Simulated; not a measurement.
# GaN: what strain does to the gap

GaN (space group F4̄3m, No. 216), a = 4.498 Å. The crystal was stretched or squeezed along [110] and left free in the directions perpendicular to that; bands by the unnamed code with r²SCAN and spin–orbit coupling. The gap is that between the band edges, searched over the whole zone.

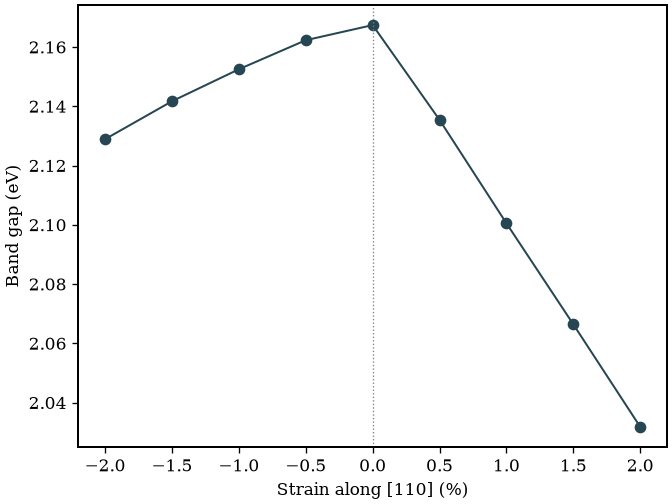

The gap is 2.17 eV without strain. At 0.5 % of compression it narrows by 5 meV, at 0.5 % of stretching it narrows by 32 meV. The two slopes differ since strain splits band edges that are degenerate in the cubic crystal. Gaps from r²SCAN tend to fall short of measured ones. GaN usually takes another structure.

Unless a measurement is named, the values are calculated.

Wall times in the study that this comes from, which may hold more runs than are used here (unnamed code, r2SCAN, spin-orbit, GaN, 2 atoms, k-mesh 8×8×8, cutoff 600 eV), all on 4 threads of Intel Xeon at 2.50GHz (Skylake/Cascade Lake), shared host:

| run | dense mesh | runs | wall time |
| --- | --- | --- | --- |
| SCF | – | 2 | 7.8 to 8.3 s each |
| cell relaxation | – | 2 | 16 to 31 s each |
| SCF, dense-mesh levels and bands, from a saved state | 16×16×16 | 1 | 25 s |
| SCF and states at listed k-points, from a saved state | – | 9 | 18 to 28 s each |
| relaxation of atoms | – | 18 | 60 to 85 s each |
| SCF, dense-mesh levels and bands, from a saved state | 8×8×8 | 8 | 27 to 32 s each |

Each time is that of one step. Some steps read the files of earlier runs, which need not all be listed here.
